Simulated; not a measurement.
# LiBr: crystal structure

LiBr in the cubic space group Fm3̄m; a = 5.412 Å. This is the relaxed structure, by PBEsol.

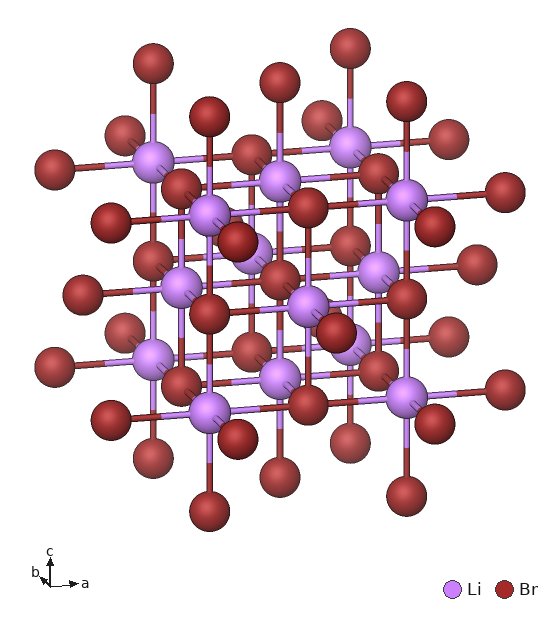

Atoms beyond the cell are drawn where they complete the neighbours of those inside.

## Questions

1. How many Br atoms surround each Li, and how are they arranged?
2. And seen from Br: to which atoms is it bound?
3. Which formula do these two numbers give?

## Answers

1. Six Br, at the corners of a regular octahedron, 2.71 Å away.
2. To six Li.
3. Each Li has 6 bonds to Br and each Br has 6 to Li, so there is 6/6 = 1 Br for each Li: LiBr.

Run time: 6.8 s on 4 threads of AMD EPYC (Zen 3), shared host (cell relaxation, PBEsol, LiBr, 2 atoms, k-mesh 8×8×8, cutoff 420 eV).
